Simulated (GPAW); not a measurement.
# Core-hole calculation of the O K edge in VInO4 (Cmcm), part 2 of 3

Aim: the dependence of the O K near-edge features of VInO4 (Cmcm) on volume.

GPAW 26.7.0; X-ray absorption from dipole matrix elements to empty bands, plane-wave PAW LDA+U.

So far. Step 2 (The field without a hole): The mesh shows a gap of 3.25 eV, so the hole is first treated in a charged cell, without the excited electron.

## Step 4: Spectrum with FCH, O atom 5

The holes are 5.2 Å apart. In GPAW the data set carries the hole's charge, so charge=0 means a charged cell and charge=-1 a neutral one. The excited electron is left out and a uniform background balances the charge. After the field has converged, empty bands are computed with the density fixed and the dipole matrix elements are summed.

The absorber has 1 V at 1.79 Å and 2 In at 2.16 Å (distorted trigonal planar, site symmetry m).

xas.py reads:

```python
import numpy as np
from ase import Atoms
from ase.parallel import parprint, paropen
from gpaw import GPAW, PW, FermiDirac, Mixer, MixerDif, setup_paths
from gpaw.test import gen
setup_paths.insert(0, '.')
gen('O', name='fch1s', xcname='LDA', corehole=(1, 0, 1), write_xml=True)
from gpaw.mpi import world
world.barrier()

atoms = Atoms('In2V2O8',
    cell=[[2.8825, -4.271, 0],
     [2.8825, 4.271, 0],
     [0, 0, 6.592]],
    scaled_positions=[[0, 0, 0.5],
     [0, 0, 0],
     [0.36258, 0.63742, 0.75],
     [0.63742, 0.36258, 0.25],
     [0.262, 0.2194, 0.25],
     [0.738, 0.7806, 0.75],
     [0.2194, 0.262, 0.75],
     [0.7806, 0.738, 0.25],
     [0.7497, 0.2503, 0.4566],
     [0.2503, 0.7497, 0.9566],
     [0.2503, 0.7497, 0.5434],
     [0.7497, 0.2503, 0.0434]],
    magmoms=[0.0, 0.0, 2.0, -2.0, 0.0, 0.0, 0.0, 0.0, 0.0, 0.0, 0.0, 0.0],
    pbc=True)
atoms.calc = calc = GPAW(legacy_gpaw=True, mode=PW(500, force_complex_dtype=True), xc='LDA', setups={'V': ':d,4', 4: 'fch1s'},
    kpts={'size': (3, 3, 3), 'gamma': True}, occupations=FermiDirac(0.02),
    charge=0, mixer=MixerDif(0.05, 8, 50), maxiter=150,
    convergence={'density': 0.0001, 'eigenstates': 1e-6}, txt='scf.txt')
energy = atoms.get_potential_energy() + calc.get_reference_energy()
ef = calc.get_fermi_level()
out = dict(energy=energy, fermi=ef, forces=atoms.get_forces().tolist(), magmoms=atoms.get_magnetic_moments().tolist())
parprint(f'all-electron energy {energy:.4f} eV, Fermi level {ef:.4f} eV')
ev = np.array([[calc.get_eigenvalues(k, s) for k in range(len(calc.get_ibz_k_points()))] for s in range(calc.get_number_of_spins())])
out['homo'], out['lumo'], out['counts'] = ev[ev < ef].max(), ev[ev > ef].min(), sorted(set((ev < ef).sum((0, 2)).tolist()))
out['filled'] = (ev[:, 0] < ef).sum(1).tolist()

from ase.units import Ha
from gpaw.xas import dipole_matrix_elements
nb = int(calc.get_number_of_electrons() / 2) + 109
top, nb = nb, nb + 8 + nb // 12
nscf = calc.fixed_density(kpts={'size': (4, 4, 3), 'gamma': True}, nbands=nb,
    convergence={'bands': top, 'eigenstates': 5e-3}, maxiter=60, txt='nscf.txt')
cell = atoms.cell.array
ops = [cell.T @ U.T @ np.linalg.inv(cell.T) for U in nscf.wfs.kd.symmetry.op_scc]
filled = [50, 50]  # bands filled in the ground state, by spin
E = np.arange(-6, 34, 0.1)
fwhm = np.interp(E, [4, 25], [0.9, 3.5])
Y, X, zero, highest = 0, 0, 1e9, 1e9
for spin in range(nscf.get_number_of_spins()):
    wfs = nscf.wfs
    mine = wfs.bd.get_slice()  # this rank's bands
    A = dipole_matrix_elements(wfs.setups[4])
    eps = np.zeros((wfs.kd.nibzkpts, nb))
    d = np.zeros((3, A.shape[1], wfs.kd.nibzkpts, nb), complex)
    for kpt in wfs.kpt_u:
        if kpt.s == spin and 4 in kpt.P_ani:
            eps[kpt.k, mine] = kpt.eps_n * Ha
            d[:, :, kpt.k, mine] = (kpt.weight * wfs.nspins / 2) ** 0.5 * np.inner(A, kpt.P_ani[4])
    world.sum(eps)
    world.sum(d)
    T = np.einsum('amkn,bmkn->abkn', d, d.conj()).real
    T = sum(np.einsum('ai,ijkn,bj->abkn', R, T, R) for R in ops) / len(ops)
    empty = np.ones_like(eps, bool) & (np.arange(nb) >= filled[spin])
    zero, highest = min(zero, eps[empty].min()), min(highest, eps[:, top - 1].min())
    lines = [(eps, T, empty)] if spin == 0 else lines + [(eps, T, empty)]
for eps, T, empty in lines:
    f = np.einsum('aakn->akn', T).reshape(3, -1)
    x = eps.ravel() - zero
    w = np.interp(x, E, fwhm) / 2.35482
    g = np.exp(-0.5 * ((E[:, None] - x) / w) ** 2) / (w * (2 * np.pi) ** 0.5)
    Y = Y + (f * empty.ravel()) @ g.T
    X = X + (f * ~empty.ravel()) @ g.T
out.update(E=E.round(2).tolist(), xas=Y.tolist(), xes=X.tolist(), zero=zero, valid=highest - zero, nk=len(eps), nb=nb)
for i in range(0, len(E), 10):
    parprint(f'{E[i]:7.2f}', *(f'{v:10.3e}' for v in Y[:, i]))
import json
with paropen('out.json', 'w') as f:
    json.dump(out, f)
```

Launch:

```bash
> OMP_NUM_THREADS=1 mpirun -n 4 gpaw python xas.py
```

Numbers of over 12 decimals in the logs are rounded to 6 here.

Log:

```text
Input parameters:
  convergence: {density: 0.0001,
                eigenstates: 1e-06}
  kpts: {gamma: True,
         size: (3, 3, 3)}
  maxiter: 150
  mixer: {backend: pulay,
          beta: 0.05,
          method: difference,
          nmaxold: 8,
          weight: 50}
  mode: {ecut: 500.0,
         force_complex_dtype: True,
         name: pw}
  occupations: {fixmagmom: False,
                name: fermi-dirac,
                width: 0.02}
  setups: {4: fch1s,
           V: :d,4}

Initialize ...

[... PAW data sets ...]

Reference energy: -386876.382334  # eV

Spin-polarized calculation.
Initial magnetic moment: 0.000000

[... convergence settings ...]
Symmetries present (total): 1
  [... symmetry matrices ...]

27 k-points: 3 x 3 x 3 Monkhorst-Pack grid
14 k-points in the irreducible part of the Brillouin zone
       k-points in crystal coordinates                weights
   0:     0.00000000    0.00000000    0.00000000          1/27
   1:     0.00000000    0.00000000    0.33333333          2/27
   2:     0.00000000    0.33333333   -0.33333333          2/27
   3:     0.00000000    0.33333333    0.00000000          2/27
   4:     0.00000000    0.33333333    0.33333333          2/27
   5:     0.33333333   -0.33333333   -0.33333333          2/27
   6:     0.33333333   -0.33333333    0.00000000          2/27
   7:     0.33333333   -0.33333333    0.33333333          2/27
   8:     0.33333333    0.00000000   -0.33333333          2/27
   9:     0.33333333    0.00000000    0.00000000          2/27
          ...
  13:     0.33333333    0.33333333    0.33333333          2/27

Wave functions: Plane wave expansion
  Cutoff energy: 500.000 eV
  Number of coefficients (min, max): 4094, 4145
  Pulay-stress correction: 0.000000 eV/Ang^3 (de/decut=0.000000)
  Using FFTW library
  Wavefunction extrapolation:
    Improved wavefunction reuse through dual PAW basis

Occupation numbers: Fermi-Dirac:
  width: 0.0200  # eV

Eigensolver
   Davidson(niter=2)

Densities:
  Coarse grid: 27*27*35 grid
  Fine grid: 54*54*70 grid
  Total Charge: 1.000000

Density mixing:
  Method: difference
  Backend: pulay
  Linear mixing parameter: 0.05
  old densities: 8
  Width of damping distribution: 1.1
  Damping of long wavelength oscillations: 50

[... Hamiltonian set-up ...]
Number of atoms: 12
Number of atomic orbitals: 76
Number of bands in calculation: 64
Number of valence electrons: 100
Bands to converge: occupied

... initialized

Initializing position-dependent things.

Density initialized from atomic densities
Creating initial wave functions:
  64 bands from LCAO basis set

                 O

                V
            O    O  O

         In
              O
            O      O
               V
         In
              O

Atomic positions and initial magnetic moments

Positions:
   0 In     0.000000    0.000000    3.296000    ( 0.0000,  0.0000,  0.0000)
   1 In     0.000000    0.000000    0.000000    ( 0.0000,  0.0000,  0.0000)
   2 V      2.882500    1.173842    4.944000    ( 0.0000,  0.0000,  2.0000)
   3 V      2.882500   -1.173842    1.648000    ( 0.0000,  0.0000, -2.0000)
   4 O      1.387636   -0.181945    1.648000    ( 0.0000,  0.0000,  0.0000)
   5 O      4.377364    0.181945    4.944000    ( 0.0000,  0.0000,  0.0000)
   6 O      1.387636    0.181945    4.944000    ( 0.0000,  0.0000,  0.0000)
   7 O      4.377364   -0.181945    1.648000    ( 0.0000,  0.0000,  0.0000)
   8 O      2.882500   -2.132937    3.009907    ( 0.0000,  0.0000,  0.0000)
   9 O      2.882500    2.132937    6.305907    ( 0.0000,  0.0000,  0.0000)
  10 O      2.882500    2.132937    3.582093    ( 0.0000,  0.0000,  0.0000)
  11 O      2.882500   -2.132937    0.286093    ( 0.0000,  0.0000,  0.0000)

Unit cell:
           periodic     x           y           z      points  spacing
  1. axis:    yes    2.882500   -4.271000    0.000000    27     0.1770
[...]
iter:  20  -116.300538c  -6.31c -3.75    -0.0000
iter:  21  -116.300550c  -6.90c -3.85    -0.0000
iter:  22  -116.300557c  -6.02c -3.91    -0.0000
iter:  23  -116.300562c  -6.36c -4.32c   -0.0000

Converged after 23 iterations.

Dipole moment: (-0.358366, -0.249181, -0.522953) |e|*Ang

Total magnetic moment: (0.000000, 0.000000, -0.000000)
Local magnetic moments:
   0 In ( 0.000000,  0.000000,  0.004776)
   1 In ( 0.000000,  0.000000,  0.004776)
   2 V  ( 0.000000,  0.000000,  0.001407)
   3 V  ( 0.000000,  0.000000,  0.039677)
   4 O  ( 0.000000,  0.000000, -0.162796)
   5 O  ( 0.000000,  0.000000, -0.000616)
   6 O  ( 0.000000,  0.000000,  0.002448)
   7 O  ( 0.000000,  0.000000,  0.003958)
   8 O  ( 0.000000,  0.000000,  0.001459)
   9 O  ( 0.000000,  0.000000,  0.001471)
  10 O  ( 0.000000,  0.000000,  0.001472)
  11 O  ( 0.000000,  0.000000,  0.001460)

Energy contributions relative to reference atoms: (reference = -386876.382334)

Kinetic:        +59.731345
Potential:      -88.951294
External:        +0.000000
XC:             -86.860268
Entropy (-ST):   -0.000000
Local:           -0.220345
SIC:             +0.000000
--------------------------
Free energy:   -116.300562
Extrapolated:  -116.300562

Spin contamination: 0.450227 electrons
Showing only first 2 kpts
                      Up                     Down
 Kpt  Band  Eigenvalues  Occupancy  Eigenvalues  Occupancy
  0    48      1.77838    1.00000      1.76729    1.00000
  0    49      2.52206    1.00000      2.52130    1.00000
  0    50      5.22823    0.00000      5.22309    0.00000
  0    51      5.56466    0.00000      5.48300    0.00000

  1    48      1.70497    1.00000      1.70487    1.00000
  1    49      2.51221    1.00000      2.51324    1.00000
  1    50      5.25393    0.00000      5.25513    0.00000
  1    51      5.61441    0.00000      5.57637    0.00000

Fermi level: 3.98115

Gap: 2.545 eV
Transition (v -> c):
  (s=0, k=0, n=49, [0.00, 0.00, 0.00]) -> (s=1, k=12, n=50, [0.33, 0.33, 0.00])
Direct/indirect transitions are different
Direct gap: 2.701 eV
Transition at: (s=0->1, k=0, n=49, [0.00, 0.00, 0.00])

Forces in eV/Ang:
  0 In   -1.27674   -0.21936    2.06802
  1 In   -1.27653   -0.21939   -2.06804
  2 V     0.33374    0.35327   -0.00013
  3 V     3.32560   -2.47695    0.00016
  4 O    -0.79073    0.91523    0.01883
  5 O    -0.26960    0.40513   -0.00743
  6 O    -0.00489    0.18438   -0.00727
  7 O    -0.29080   -0.61933    0.00779
  8 O     0.04975    0.62835   -1.48097
  9 O     0.08514    0.20354   -0.06545
 10 O     0.08521    0.20337    0.05788
 11 O     0.04975    0.62814    1.48908
Scalar-relativistic atomic LDA calculation for O (Oxygen, Z=8)
Core hole in 1s state (1s occupation: 1.0)
300 radial gridpoints.
|------------------------------------------------|
|------------------------------------------------|
[... the atom generator's iteration count ...]

Energy contributions:
-------------------------
Kinetic:      +54.046737
XC:            -5.876031
Potential:   -102.458324
-------------------------
Total:        -54.287618

state      eigenvalue         ekin         rmax
-----------------------------------------------
1s^1.0 :   -21.731873    30.611423        0.127
2s^2.0 :    -1.594915     4.066245        0.801
2p^4.0 :    -1.067100     3.825706        0.682
-----------------------------------------------
(units: Bohr and Hartree)

Generating PAW setup
Kinetic energy of the core from tauc = 30.636371
Cutoffs:
rc(s)=1.300
rc(p)=1.130
rc(d)=1.170
rc(vbar)=1.300
rc(comp)=1.260
rc(nct)=1.300

Kinetic energy of the core states: 30.611423
Charge: 1.0
Core electrons: 1.0
Valence electrons: 6.0
Pseudo-core charge: 0.000198
Shape function alpha=6.299
Pseudo-electron charge 5.280306
state    eigenvalue         norm
--------------------------------
2s(2) :    -1.594915     1.065643
*s    :    -0.594915
2p(4) :    -1.067100     0.787205
*p    :    -0.067100
*d    :     0.000000
--------------------------------

Diagonalizing with gridspacing h=0.050

state   all-electron     PAW
-------------------------------
2s:      -1.594915    -1.596334
2p:      -1.067100    -1.073375
*d:                   -0.060686
*f:                   -0.013559
-------------------------------
all-electron energy -386992.6829 eV, Fermi level 3.9812 eV
  -6.00  1.270e-59  1.226e-59  4.974e-63
  -5.00  3.387e-43  3.307e-43  4.570e-46
  -4.00  1.011e-29  1.002e-29  4.924e-32
  -3.00  3.502e-19  3.589e-19  6.526e-21
  -2.00  1.502e-11  1.674e-11  1.125e-12
  -1.00  8.778e-07  1.155e-06  2.665e-07
  -0.00  8.791e-05  1.561e-04  9.300e-05
[...]
31.00  1.413e-04  9.701e-05  8.871e-05
  32.00  1.258e-04  8.939e-05  8.464e-05
  33.00  1.199e-04  9.033e-05  7.989e-05
```

Elapsed: 3.7 min, on 4 MPI ranks of Arm Neoverse V2, shared host; peak memory 0.64 GiB; 15 min of CPU time.

The O K spectrum, O atom 5, full core hole (charged cell) (energy from the lowest empty level; intensity scaled to a mean of 1 over the first 20 eV; polarised curves are means over the symmetry-equivalent atoms):

```csv
E (eV),isotropic,ε ∥ x,ε ∥ y,ε ∥ z
-2.0,0.00,0.00,0.00,0.00
-0.5,0.16,0.16,0.23,0.09
1.0,2.27,3.23,1.85,1.73
2.5,0.70,0.68,0.26,1.14
4.0,1.45,0.73,0.11,3.51
5.5,0.66,0.52,0.84,0.62
7.0,1.59,1.52,1.67,1.58
8.5,1.54,2.37,1.10,1.15
10.0,1.20,1.34,1.39,0.87
11.5,0.73,0.96,0.80,0.44
13.0,0.60,0.83,0.72,0.25
14.5,0.56,0.45,0.86,0.37
16.0,0.72,0.62,0.89,0.65
17.5,0.64,0.63,0.70,0.58
19.0,0.61,0.55,0.67,0.61
20.5,0.61,0.50,0.54,0.78
22.0,0.72,0.57,0.58,1.00
23.5,0.91,0.67,0.78,1.27
25.0,1.09,0.78,1.03,1.47
26.5,1.24,0.96,1.27,1.49
28.0,1.28,1.22,1.36,1.25
29.5,1.12,1.34,1.12,0.91
31.0,0.91,1.18,0.81,0.74
```

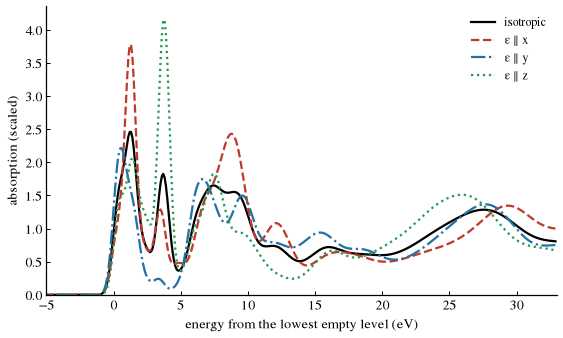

The O K edge, O atom 5, full core hole (charged cell): main maxima at 1.2, 3.7 and 7.4 eV.

Main maxima below 24 eV (height): 1.2 eV (2.46), 3.7 eV (1.83), 7.4 eV (1.65) and 16.0 eV (0.72). A K edge sees empty p states; the first features are O p mixed into the empty d states of the V neighbours, and the broad ones above probably into the cations' higher empty bands.

The hole costs E(hole) − E(ground) = 520.61 eV, and the lowest empty level of the hole cell on the spectrum's mesh lies at 5.08 eV, which puts the zero at 525.68 eV. The functional and the charged cell's background leave an error in such absolute values: in the free atom LDA prices this hole 4.1 eV below PBE (computed apart), and PBE is itself good to a few eV.

## Step 5: Cell without a hole, the energy reference

The cell changes for the next run, so it gets a reference energy of its own.

The cell differs from the one that the last finished run ended in (a 5.153 → 5.101 Å, b 5.153 → 5.101 Å, c 6.592 → 6.525 Å).

scf.py reads:

```python
import numpy as np
from ase import Atoms
from ase.parallel import parprint, paropen
from gpaw import GPAW, PW, FermiDirac, Mixer, MixerDif, setup_paths
from gpaw.test import gen
setup_paths.insert(0, '.')
gen('O', name='nch1s', xcname='LDA', corehole=(1, 0, 0), write_xml=True)
from gpaw.mpi import world
world.barrier()

atoms = Atoms('In2V2O8',
    cell=[[2.85338185, -4.22785564, 0],
     [2.85338185, 4.22785564, 0],
     [0, 0, 6.52540959]],
    scaled_positions=[[0, 0, 0.5],
     [0, 0, 0],
     [0.36258, 0.63742, 0.75],
     [0.63742, 0.36258, 0.25],
     [0.262, 0.2194, 0.25],
     [0.738, 0.7806, 0.75],
     [0.2194, 0.262, 0.75],
     [0.7806, 0.738, 0.25],
     [0.7497, 0.2503, 0.4566],
     [0.2503, 0.7497, 0.9566],
     [0.2503, 0.7497, 0.5434],
     [0.7497, 0.2503, 0.0434]],
    magmoms=[0.0, 0.0, 2.0, -2.0, 0.0, 0.0, 0.0, 0.0, 0.0, 0.0, 0.0, 0.0],
    pbc=True)
atoms.calc = calc = GPAW(legacy_gpaw=True, mode=PW(500, force_complex_dtype=True), xc='LDA', setups={'V': ':d,4', 4: 'nch1s'},
    kpts={'size': (3, 3, 3), 'gamma': True}, occupations=FermiDirac(0.02),
    charge=0, mixer=MixerDif(0.05, 8, 50), maxiter=150,
    convergence={'density': 0.0001, 'eigenstates': 1e-6}, txt='scf.txt')
energy = atoms.get_potential_energy() + calc.get_reference_energy()
ef = calc.get_fermi_level()
out = dict(energy=energy, fermi=ef, forces=atoms.get_forces().tolist(), magmoms=atoms.get_magnetic_moments().tolist())
parprint(f'all-electron energy {energy:.4f} eV, Fermi level {ef:.4f} eV')
ev = np.array([[calc.get_eigenvalues(k, s) for k in range(len(calc.get_ibz_k_points()))] for s in range(calc.get_number_of_spins())])
out['homo'], out['lumo'], out['counts'] = ev[ev < ef].max(), ev[ev > ef].min(), sorted(set((ev < ef).sum((0, 2)).tolist()))
out['filled'] = (ev[:, 0] < ef).sum(1).tolist()
import json
with paropen('out.json', 'w') as f:
    json.dump(out, f)
```

Launch:

```bash
> OMP_NUM_THREADS=1 mpirun -n 4 gpaw python scf.py
```

Log:

```text
Input parameters:
  convergence: {density: 0.0001,
                eigenstates: 1e-06}
  kpts: {gamma: True,
         size: (3, 3, 3)}
  maxiter: 150
  mixer: {backend: pulay,
          beta: 0.05,
          method: difference,
          nmaxold: 8,
          weight: 50}
  mode: {ecut: 500.0,
         force_complex_dtype: True,
         name: pw}
  occupations: {fixmagmom: False,
                name: fermi-dirac,
[...]
2s(2) :    -0.872866     1.079797
*s    :     0.127134
2p(4) :    -0.337925     0.876472
*p    :     0.662075
*d    :     0.000000
--------------------------------

Diagonalizing with gridspacing h=0.050

state   all-electron     PAW
-------------------------------
2s:      -0.872866    -0.873954
2p:      -0.337925    -0.341740
*d:                    0.050276
*f:                    0.077289
-------------------------------
all-electron energy -387513.4065 eV, Fermi level 3.0324 eV
[key lines of the parts left out:]
Converged after 19 iterations.
Dipole moment: (-0.000000, 0.000000, -0.000000) |e|*Ang
Free energy:    -86.357414
Fermi level: 3.03242
```

The job ended after 62 s (4 MPI ranks; peak memory 0.36 GiB; 4.1 min of CPU time).

Reference energy: -387513.406 eV with the cores included.

## Step 6: Spectrum with FCH, O atom 5

Shorter bonds are expected to push antibonding states and scattering resonances up, and longer ones down; the cell is scaled to test that.

Changed against the first core-hole run: volume scale from 1 to 0.97.

Changes to xas.py since step 4:

```diff
@@ -11,5 +11,5 @@
 atoms = Atoms('In2V2O8',
-    cell=[[2.8825, -4.271, 0],
-     [2.8825, 4.271, 0],
-     [0, 0, 6.592]],
+    cell=[[2.85338185, -4.22785564, 0],
+     [2.85338185, 4.22785564, 0],
+     [0, 0, 6.52540959]],
     scaled_positions=[[0, 0, 0.5],
@@ -42,3 +42,3 @@
 from gpaw.xas import dipole_matrix_elements
-nb = int(calc.get_number_of_electrons() / 2) + 109
+nb = int(calc.get_number_of_electrons() / 2) + 107
 top, nb = nb, nb + 8 + nb // 12
```

Launch:

```bash
> OMP_NUM_THREADS=1 mpirun -n 4 gpaw python xas.py
```

Log:

```text
Input parameters:
  convergence: {density: 0.0001,
                eigenstates: 1e-06}
  kpts: {gamma: True,
         size: (3, 3, 3)}
  maxiter: 150
  mixer: {backend: pulay,
          beta: 0.05,
          method: difference,
          nmaxold: 8,
          weight: 50}
  mode: {ecut: 500.0,
         force_complex_dtype: True,
         name: pw}
  occupations: {fixmagmom: False,
                name: fermi-dirac,
[...]
2s:      -1.594915    -1.596334
2p:      -1.067100    -1.073375
*d:                   -0.060686
*f:                   -0.013559
-------------------------------
all-electron energy -386993.0675 eV, Fermi level 4.2573 eV
  -6.00  1.003e-59  1.481e-59  1.007e-62
  -5.00  2.838e-43  4.119e-43  8.587e-46
  -4.00  9.048e-30  1.294e-29  8.533e-32
  -3.00  3.361e-19  4.806e-19  1.030e-20
[...]
32.00  1.316e-04  9.022e-05  8.578e-05
  33.00  1.207e-04  8.921e-05  8.186e-05
[key lines of the parts left out:]
Converged after 22 iterations.
Dipole moment: (-0.356708, -0.246066, -0.519527) |e|*Ang
Free energy:   -116.685174
Fermi level: 4.25729
```

Run time: 3.7 min. Hardware: 4 MPI ranks; peak memory 0.63 GiB; 15 min of CPU time.

```csv
E (eV),first run,this run
-2.0,0.00,0.00
-1.0,0.01,0.01
0.0,0.94,0.98
1.0,2.27,2.21
2.0,1.11,1.13
3.0,0.79,0.66
4.0,1.45,1.73
5.0,0.39,0.41
6.0,1.10,1.07
7.0,1.59,1.55
8.0,1.58,1.59
9.0,1.55,1.54
10.0,1.20,1.22
11.0,0.75,0.76
12.0,0.74,0.73
13.0,0.60,0.61
14.0,0.51,0.50
15.0,0.63,0.61
16.0,0.72,0.72
17.0,0.67,0.68
18.0,0.62,0.62
19.0,0.61,0.61
20.0,0.60,0.59
21.0,0.63,0.60
22.0,0.72,0.67
23.0,0.84,0.79
24.0,0.97,0.91
25.0,1.09,1.04
26.0,1.20,1.15
27.0,1.27,1.25
28.0,1.28,1.28
29.0,1.19,1.23
30.0,1.05,1.11
31.0,0.91,0.95
32.0,0.83,0.85
```

Against the first run the r.m.s. difference is 6 %. The highest intensity below 16 eV goes from 1.2 eV (2.46) to 1.3 eV (2.45).

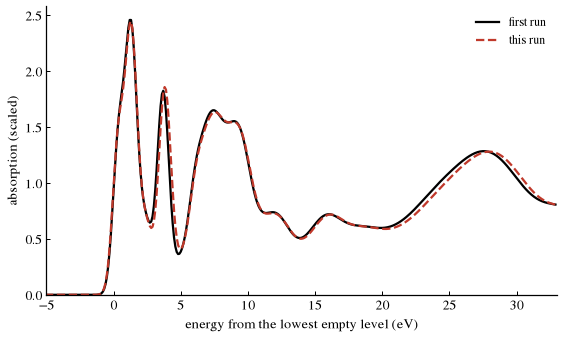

The effect of the change (volume scale from 1 to 0.97).

The photon energy of the zero moves by +0.18 eV.

(Part 2 of 3 ends here.)

[Banner, clock and machine lines of the logs are left out without a mark of their own.]

[Logs are printed without paths, hosts, clocks, repeated set-up lines and the standing remarks that a program may print on its own settings, such as how far it seeks lower states.]

[Hosts, paths, dates, database ids (printed as entryN), source tags and the programs' standing remarks are cut or masked in the printed files.]

[Lists of maxima count a maximum above −3 eV only where it reaches 4 % of the highest in the window and stands out from its surroundings by 2 % of it (1.5 % where it reaches 55 %); shoulders and weaker maxima are passed over, and of the rest the first, up to two pre-edge ones and the few strongest are named.]
